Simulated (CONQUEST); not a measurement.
# Band-structure run, with input and output: MgNi3C

MgNi3C (Pm-3m, 5 atoms in the cell), computed with Kohn-Sham DFT of a periodic cell, PBE, PseudoDojo NC PBEsol, spin-polarised (CONQUEST 1.3).

The structure derives from an entry of the Crystallography Open Database. It belongs to a series of runs on one base structure; here: volume scaled by 0.8.

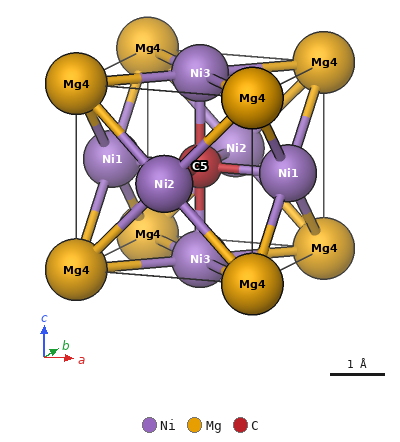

Figure 1. The structure (ball-and-stick view of the cell of the calculation, seen slightly off an axis; atoms are numbered from 1 in the order of the input).

Input file
```
IO.Title MgNi3C
IO.Coordinates coords.dat
IO.FractionalAtomicCoords T
IO.Iprint 2
IO.Iprint_init 1
General.NumberOfSpecies 4
General.PseudopotentialType hamann
General.FunctionalType 101
General.DifferentFunctional T
AtomMove.TypeOfRun static
AtomMove.FullStress T
Grid.GridCutoff 120
DM.SolutionMethod diagon
Diag.MPMesh F
Diag.kT 0.00367493
minE.SCTolerance 1e-6
SC.MaxIters 100
Spin.SpinPolarised T
Spin.FixSpin F
SC.LinearMixingFactor 0.3
SC.MaxPulay 8
minE.SelfConsistent F
General.LoadRho T
Diag.KspaceLines T
Diag.NumKptLines 6
Diag.NumKpts 8
IO.writeDOS T
%block ChemicalSpeciesLabel
1 58.690 Ni_1
2 58.690 Ni_2
3 24.310 Mg
4 12.010 C
%endblock
%block Ni_1
Atom.SpinNeUp 9.5000
Atom.SpinNeDn 8.5000
%endblock
%block Ni_2
Atom.SpinNeUp 8.5000
Atom.SpinNeDn 9.5000
%endblock
%block Mg
Atom.SpinNeUp 5.0000
Atom.SpinNeDn 5.0000
%endblock
%block C
Atom.SpinNeUp 2.0000
Atom.SpinNeDn 2.0000
%endblock
%block Diag.KpointLines
0.000000 0.000000 0.000000
0.000000 0.500000 0.000000
0.000000 0.500000 0.000000
0.500000 0.500000 0.000000
0.500000 0.500000 0.000000
0.000000 0.000000 0.000000
0.000000 0.000000 0.000000
0.500000 0.500000 0.500000
0.500000 0.500000 0.500000
0.000000 0.500000 0.000000
0.500000 0.500000 0.000000
0.500000 0.500000 0.500000
%endblock
```

Run as:
```bash
Conquest (self-consistent run, then this one in the same folder)
```

What the program printed
```
Simulation cell dimensions:     6.6818 a0 x     6.6818 a0 x     6.6818 a0

      Atomic coordinates (a0)
         Atom         X         Y         Z  Species
            1    0.0000    3.3409    3.3409        1
            2    3.3409    0.0000    3.3409        2
            3    3.3409    3.3409    0.0000        1
            4    0.0000    0.0000    0.0000        3
            5    3.3409    3.3409    3.3409        4
    Using
        This calculation includes non-local pseudopotentials,
         with a maximum core radius of      9.03060065

    Job title: MgNi3C
    Job to be run: static calculation

    Ground state search:
      Support functions represented with PAO basis
      1:1 PAO to SF mapping
      Spin-polarised electrons; population difference free
      Solving for the K matrix using diagonalisation
      Using Fermi-Dirac smearing

    Integration grid size:     36 x   36 x   36

    Integration grid spacing:  0.186 a0 x 0.186 a0 x 0.186 a0

    Number of species:  4
    --------------------------------------------------------
    |   #  mass (au)  Charge (e)  SF Rad (a0)  NSF  Label  |
    --------------------------------------------------------
    |   1     58.690      18.000        6.867   13  Ni_1   |
    |   2     58.690      18.000        6.867   13  Ni_2   |
    |   3     24.310      10.000        9.280    8  Mg     |
    |   4     12.010       4.000        6.496    9  C      |
    --------------------------------------------------------

    The functional used will be GGA PBE96

           radial cut-off to be used is taken to be max PAO cut-off radius for this species:    6.541576

           greatest ang. mom. for making density from PAOs:  2

           radial cut-off to be used is taken to be max PAO cut-off radius for this species:    6.541576

           greatest ang. mom. for making density from PAOs:  2

           radial cut-off to be used is taken to be max PAO cut-off radius for this species:    9.030601

           greatest ang. mom. for making density from PAOs:  1

           radial cut-off to be used is taken to be max PAO cut-off radius for this species:    6.247137

           greatest ang. mom. for making density from PAOs:  2
    Minimum blocs/proc is      729. Maximum blocs/proc is      729
    set_atom_dens: In set_atomic_density, electrons (spin=1):      34.500000000000
    set_atom_dens: In set_atomic_density, electrons (spin=2):      33.500000000000
 matrix_size & matrix_size_padH =           56          56

    Screened ion int: energy:    -468.652309834129 Ha

          Harris-Foulkes Energy            :      -568.829311061522503 Ha
          GroundState Energy (E-(1/2)TS)   :      -568.831420986275475 Ha
          Free Energy (E-TS)               :      -568.833530911028333 Ha
          DFT Total Energy                 :      -569.227910064930938 Ha
          Total number of electrons        :        67.999977865647423
          Number of electrons spin up      :        34.000072015210527
          Number of electrons spin down    :        33.999905850436903
          Spin polarisation (NeUP - NeDN)  :         0.000166164773624
      | Number of electrons (u/d)=        34.000072       33.999906
      |* band energy as 2Tr[K.H] =      -102.530316840378418 Ha
      |  screened ion-ion energy =      -468.652309834128801 Ha
      |  Ha correction           =        -2.730997196616046 Ha
      |  XC correction           =         5.084312809600706 Ha
      | GS Energy as E-(1/2)TS   =      -568.831420986275475 Ha
      | Free Energy as E-TS      =      -568.833530911028333 Ha
      |* Harris-Foulkes energy   =      -568.829311061522503 Ha
      |* DFT total energy        =      -569.227910064930938 Ha
      |  estimated accuracy      =         0.398599003408435 Ha
    get_E_and_F: Change in energy during last step of electronic optimisation:  0.00000E+00

    BIBLIOGRAPHY: Please consider citing the following references in the conquest.bib file

    CONQUEST:         Bowler2002pt, Miyazaki2004, Nakata2020
    Basis:            Bowler2019
    DM:               Bowler:2006xr
    Pseudopotentials: Hamann2013, Bowler2019
    XC functional:    Perdew1996

    Warnings written to file Conquest_warnings; please check
```

Results in brief

```tsv
quantity	value
outcome	converged
space group (tolerance 0.01 Å)	Pm-3m (221)
electrons treated	68
Fermi energy of the self-consistent step	−6.811 eV
gap on the band path	0.00 eV
net moment of the cell	0.00 μB
hardware	1 thread of Intel Xeon (Sapphire Rapids), 16 GiB of memory available, shared host
wall time	16 s
peak memory	0.56 GiB
```

Notes

Settings chosen away from the usual ones: volume scaled by 0.8. The settings depart from the standard set-up of this series, which can bear on the numbers. Further notes kept with the run: read_and_write: Functional in input file differs to pseudopotential but proceeding: 101 -116133. Points of doubt noted for this run: potential of other functional; small atomic basis.
